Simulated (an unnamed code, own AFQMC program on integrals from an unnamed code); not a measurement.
**WCl (quartet): quantum Monte Carlo beside coupled cluster at distance W1–Cl2 = 2.732 Å, def2-TZVP**

Aim: compute WCl (quartet) with auxiliary-field quantum Monte Carlo on the same integrals as coupled cluster, and set the energies side by side.

Method: def2-TZVP, frozen cores; program: unnamed code, Gaussian basis, and an in-house AFQMC program on its integrals; all values are calculated.

The runs, in order: PBE (unrestricted); CCSD(T) on UHF; r2SCAN (unrestricted); PBE0 (unrestricted); B3LYP (unrestricted); CCSDT(Q) on UHF; wB97M-V (unrestricted); B2PLYP (unrestricted); Phaseless AFQMC, CISD trial on UHF; Phaseless AFQMC, single-determinant trial on UHF; Free-projection AFQMC, CISD trial on UHF.

9 further runs of the same task are left out: 2 for a known fault of the program, 7 that didn't finish.

### 1 The system

The geometry derives from a PBE0/def2-TZVP stationary point (not a proven minimum). One bond is set to the value named and the two fragments are kept rigid. No spin-orbit coupling is included. Elements past krypton take def2 core potentials.

2 atoms, charge 0, spin multiplicity 4.

Atoms are counted from 1 here; the program's logs count them from 0.

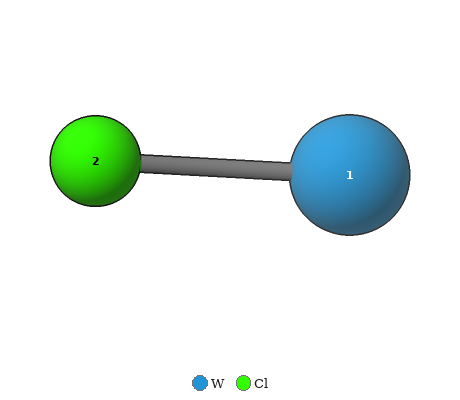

The structure; tungsten blue, chlorine green; atoms are numbered from 1 in the order of the file.

### 2 PBE (unrestricted)

The input, in.yaml:

```yaml
crystal:
  periodic: [false, false, false]
  atoms:
    - {symbol: W, position_ang: [0.000000, 0.000000, 0.000000]}
    - {symbol: Cl, position_ang: [0.000000, 0.000000, 2.732000]}
basis:
  gaussian: {orbitals: def2-TZVP}
magnetization: {spin_polarized: true, initial_magnetization: 3}
hamiltonian: {xc: {name: PBE}}
output: {orbitals: {seedname: orbitals}}
```

Started as:

```
$ dft run in.yaml --threads 1 --pin off --events-out ev --progress --plain --max-ram 8192MiB --backend cpu
```

The program printed:

```text
Functional definition: PBE
  name "PBE"
  cite "Perdew, Burke & Ernzerhof, Phys. Rev. Lett. 77, 3865 (1996) doi:10.1103/PhysRevLett.77.3865"
  parent pbe
  parameter kappa = 0.804
  parameter beta = 0.06672455060314922
  exchange = pbe_x(kappa = kappa, mu = beta*pi^2/3)
  correlation = pbe_c(beta = beta)
580 factors; their error is unknown
mean field evaluation 1: about -14339.1030 eV, gradient 1.3e1 eV
mean field evaluation 2: about -14284.0400 eV, gradient 9.4e1 eV
mean field evaluation 4: about -14337.3944 eV, gradient 2.2e1 eV
mean field evaluation 8: about -14340.5514 eV, gradient 1.1e-1 eV
mean field evaluation 16: about -14340.8813 eV, gradient 2.3e-3 eV
mean field evaluation 32: about -14340.5466 eV, gradient 8.1e-3 eV
mean field evaluation 64: about -14340.4861 eV, gradient 2.8e-6 eV
mean field evaluation 96: about -14339.9710 eV, gradient 4.6e0 eV
mean field evaluation 128: about -14340.8690 eV, gradient 4.5e-1 eV
mean field -14340.88132528 eV, -527.0176681056 hartree, gradient 2.5e-6 eV, S^2 4.578395; 8 other end points of the search recorded, 0 dependent functions left out
reference -14340.88135747 eV, -527.0176692887 hartree; 17, 14 occupied and 60, 63 virtual orbitals, 580 factors
Total energy: -14340.88135747 eV, -527.0176692887 hartree
```

It took 19 s on 1 thread of AMD EPYC 7R13 (Zen 3), shared host; peak memory 1.7 GiB.

From the report: ⟨S²⟩ of the determinant 4.578 (pure quartet: 3.75). The determinant is far from a pure spin state, so its energy mixes those of several spin states (harmless only where they are near-degenerate, as at dissociation).

### 3 CCSD(T) on UHF

Edit in.yaml of step 2 so:

```diff
@@ -8,3 +8,2 @@
 magnetization: {spin_polarized: true, initial_magnetization: 3}
-hamiltonian: {xc: {name: PBE}}
-output: {orbitals: {seedname: orbitals}}
+correlation: {method: ccsd_t, electrons: outside_noble_gas, hamiltonian_folder: ham}
```

Started as:

```
$ dft run in.yaml --threads 1 --pin off --events-out ev --progress --plain --max-ram 24576MiB --backend cuda --devices 0, --max-vram 18GiB
```

The program printed, shortened:

```text
Functional definition: HF
  name "HF"
  cite "Fock, Z. Phys. 61, 126 (1930) doi:10.1007/BF01340294"
  parent pbe
[...]
580 factors; integrals over basis functions are off by at most 9.5e-4 eV
[...]
mean field -14309.33806700 eV, -525.8584747444 hartree, gradient 7.6e-6 eV, S^2 4.676624; 23 other end points of the search recorded, 0 dependent functions left out
determinant -14309.33806700 eV, -525.8584747444 hartree, with singles and doubles -14317.43067790 eV, -526.1558727098 hartree
determinant -14309.28919575 eV, -525.8566787593 hartree, with singles and doubles -14317.23093931 eV, -526.1485324519 hartree
determinant -14309.25570887 eV, -525.8554481390 hartree, with singles and doubles -14317.42214414 eV, -526.1555590998 hartree
determinant -14309.06614915 eV, -525.8484819477 hartree, with singles and doubles -14317.13552669 eV, -526.1450261029 hartree
[...]
determinant -14309.06614915 eV, -525.8484819477 hartree, with singles and doubles -14317.18182215 eV, -526.1467274296 hartree
determinant -14308.96097761 eV, -525.8446169652 hartree, with singles and doubles -14317.17130121 eV, -526.1463407921 hartree
determinant -14308.83781854 eV, -525.8400909529 hartree, with singles and doubles -14317.59681404 eV, -526.1619781003 hartree
9 core orbitals not correlated: weight in the atoms' cores, before any rotation towards them, 0.999 or more for the frozen orbitals, at most 0.000 for the correlated occupied ones
reference -14309.25570887 eV, -525.8554481390 hartree; 8, 5 occupied and 60, 63 virtual orbitals, 580 factors
second order -7.20307909 eV of doubles, -0.00000000 eV of singles
cycle   1  -8.42709498 eV  change    2.8e-7 eV  update   6.7e-6
perturbative correction -0.82402490 eV, -0.0302823567 hartree
WARN: the results are in doubt because among natural orbitals the method converges to other amplitudes
Total energy: -14318.50682875 eV, -526.1954205242 hartree
In doubt: among natural orbitals the method converges to other amplitudes
```

It took 45 s on 1 × NVIDIA H100 80GB HBM3 with 1 thread of AMD EPYC 7R13 (Zen 3), shared host; peak host memory 1.7 GiB.

From the report: ⟨S²⟩ of the determinant 4.667 (pure quartet: 3.75); correlation -9.2511 eV; T1 0.067; largest double amplitude 0.30. The determinant is far from a pure spin state, so its energy mixes those of several spin states (harmless only where they are near-degenerate, as at dissociation). Mind the lines of doubt at the end of the log.

This run also writes the integrals to the folder ham.

### 4 r2SCAN (unrestricted)

Edit in.yaml of step 3 so:

```diff
@@ -8,2 +8,2 @@
 magnetization: {spin_polarized: true, initial_magnetization: 3}
-correlation: {method: ccsd_t, electrons: outside_noble_gas, hamiltonian_folder: ham}
+hamiltonian: {xc: {name: r2SCAN}}
```

Started as:

```
$ dft run in.yaml --threads 1 --pin off --events-out ev --progress --plain --max-ram 8192MiB --backend cpu
```

The program printed, shortened:

```text
Functional definition: r2SCAN
  name "r2SCAN"
  cite "Furness, Kaplan, Ning, Perdew & Sun, J. Phys. Chem. Lett. 11, 8208 (2020) doi:10.1021/acs.jpclett.0c02405"
  cite "Furness, Kaplan, Ning, Perdew & Sun, J. Phys. Chem. Lett. 11, 9248 (2020) doi:10.1021/acs.jpclett.0c03077"
  parent r2scan
[...]
580 factors; their error is unknown
[...]
mean field -14345.36874115 eV, -527.1825775970 hartree, gradient 7.1e-6 eV, S^2 4.664472; 6 other end points of the search recorded, 0 dependent functions left out
reference -14345.36875659 eV, -527.1825781644 hartree; 17, 14 occupied and 60, 63 virtual orbitals, 580 factors
Total energy: -14345.36875659 eV, -527.1825781644 hartree
```

Run time: 48 s. Hardware: 1 thread of AMD EPYC 7R13 (Zen 3), shared host; peak memory 1.7 GiB.

From the report: ⟨S²⟩ of the determinant 4.664 (pure quartet: 3.75). The determinant is far from a pure spin state, so its energy mixes those of several spin states (harmless only where they are near-degenerate, as at dissociation).

### 5 PBE0 (unrestricted)

Edit in.yaml of step 4 so:

```diff
@@ -8,2 +8,3 @@
 magnetization: {spin_polarized: true, initial_magnetization: 3}
-hamiltonian: {xc: {name: r2SCAN}}
+hamiltonian: {xc: {name: PBE0}}
+output: {orbitals: {seedname: orbitals}}
```

Launched as before.

The program printed, shortened:

```text
Functional definition: PBE0
  name "PBE0"
  cite "Adamo & Barone, J. Chem. Phys. 110, 6158 (1999) doi:10.1063/1.478522"
  cite "Perdew, Burke & Ernzerhof, Phys. Rev. Lett. 77, 3865 (1996) doi:10.1103/PhysRevLett.77.3865"
  parent pbe
[...]
668 factors; their error is unknown
[...]
mean field -14340.62739302 eV, -527.0083362672 hartree, gradient 1.4e-5 eV, S^2 4.627011; 12 other end points of the search recorded, 0 dependent functions left out
reference -14340.62741705 eV, -527.0083371502 hartree; 17, 14 occupied and 60, 63 virtual orbitals, 668 factors
Total energy: -14340.62741705 eV, -527.0083371502 hartree
```

Wall time 12 s (1 thread of AMD EPYC 7R13 (Zen 3), shared host); peak memory 1.7 GiB.

From the report: ⟨S²⟩ of the determinant 4.627 (pure quartet: 3.75). The determinant is far from a pure spin state, so its energy mixes those of several spin states (harmless only where they are near-degenerate, as at dissociation).

### 6 B3LYP (unrestricted)

Edit in.yaml of step 5 so:

```diff
@@ -8,3 +8,2 @@
 magnetization: {spin_polarized: true, initial_magnetization: 3}
-hamiltonian: {xc: {name: PBE0}}
-output: {orbitals: {seedname: orbitals}}
+hamiltonian: {xc: {name: B3LYP}}
```

Launched as before.

The program printed, shortened:

```text
Functional definition: B3LYP
  name "B3LYP"
  cite "Stephens, Devlin, Chabalowski & Frisch, J. Phys. Chem. 98, 11623 (1994) doi:10.1021/j100096a001"
  cite "Becke, Phys. Rev. A 38, 3098 (1988) doi:10.1103/PhysRevA.38.3098"
  cite "Lee, Yang & Parr, Phys. Rev. B 37, 785 (1988) doi:10.1103/PhysRevB.37.785"
  cite "Vosko, Wilk & Nusair, Can. J. Phys. 58, 1200 (1980) doi:10.1139/p80-159"
[...]
656 factors; their error is unknown
[...]
mean field -14346.14591678 eV, -527.2111382747 hartree, gradient 6.7e-6 eV, S^2 4.519945; 12 other end points of the search recorded, 0 dependent functions left out
reference -14346.14610933 eV, -527.2111453509 hartree; 17, 14 occupied and 60, 63 virtual orbitals, 656 factors
Total energy: -14346.14610933 eV, -527.2111453509 hartree
```

Wall time 13 s (1 thread of AMD EPYC 7R13 (Zen 3), shared host); peak memory 1.7 GiB.

From the report: ⟨S²⟩ of the determinant 4.520 (pure quartet: 3.75). The determinant is far from a pure spin state, so its energy mixes those of several spin states (harmless only where they are near-degenerate, as at dissociation).

### 7 CCSDT(Q) on UHF

Edit in.yaml of step 6 so:

```diff
@@ -8,2 +8,2 @@
 magnetization: {spin_polarized: true, initial_magnetization: 3}
-hamiltonian: {xc: {name: B3LYP}}
+correlation: {method: ccsdt_q, electrons: outside_noble_gas}
```

Started as:

```
$ dft run in.yaml --threads 1 --pin off --events-out ev --progress --plain --max-ram 24576MiB --backend cuda --devices 0, --max-vram 18GiB
```

The program printed, shortened:

```text
Functional definition: HF
  name "HF"
  cite "Fock, Z. Phys. 61, 126 (1930) doi:10.1007/BF01340294"
  parent pbe
[...]
1009 factors; integrals over basis functions are off by at most 2.2e-7 eV
[...]
mean field -14309.33812156 eV, -525.8584767497 hartree, gradient 7.6e-6 eV, S^2 4.676629; 24 other end points of the search recorded, 0 dependent functions left out
determinant -14309.33812156 eV, -525.8584767497 hartree, with singles and doubles -14317.43075308 eV, -526.1558754725 hartree
determinant -14309.28924677 eV, -525.8566806340 hartree, with singles and doubles -14317.23100385 eV, -526.1485348237 hartree
determinant -14309.25576370 eV, -525.8554501539 hartree, with singles and doubles -14317.42221647 eV, -526.1555617578 hartree
determinant -14309.06620216 eV, -525.8484838960 hartree, with singles and doubles -14317.13556730 eV, -526.1450275953 hartree
[...]
determinant -14308.96102454 eV, -525.8446186897 hartree, with singles and doubles -14317.17135231 eV, -526.1463426701 hartree
determinant -14308.83787879 eV, -525.8400931668 hartree, with singles and doubles -14317.59687144 eV, -526.1619802096 hartree
9 core orbitals not correlated: weight in the atoms' cores, before any rotation towards them, 0.999 or more for the frozen orbitals, at most 0.000 for the correlated occupied ones
reference -14309.25576370 eV, -525.8554501539 hartree; 8, 5 occupied and 60, 63 virtual orbitals, 1009 factors
second order -7.20310305 eV of doubles, -0.00000000 eV of singles
cycle   1  -7.72666482 eV  change   -5.2e-1 eV  update   9.8e-2
[...]
perturbative correction -0.06102576 eV, -0.0022426552 hartree
the amplitudes ended above the screening CCSD energy; trying again from the screening CCSD amplitudes
[...]
cycle  53  -9.36201417 eV  change    1.3e-7 eV  update   1.7e-7
WARN: the amplitudes ended 0.046 eV above the screening CCSD of this reference; a lower solution may exist
Total energy: -14317.69810449 eV, -526.1657004556 hartree
```

It took 92 s on 1 × NVIDIA H100 80GB HBM3 with 1 thread of AMD EPYC 7R13 (Zen 3), shared host; peak host memory 1.7 GiB.

From the report: ⟨S²⟩ of the determinant 4.667 (pure quartet: 3.75); correlation -8.4423 eV; T1 0.130; largest double amplitude 0.26. The determinant is far from a pure spin state, so its energy mixes those of several spin states (harmless only where they are near-degenerate, as at dissociation). The report marks this result as in doubt.

[end of part 1 of 2]
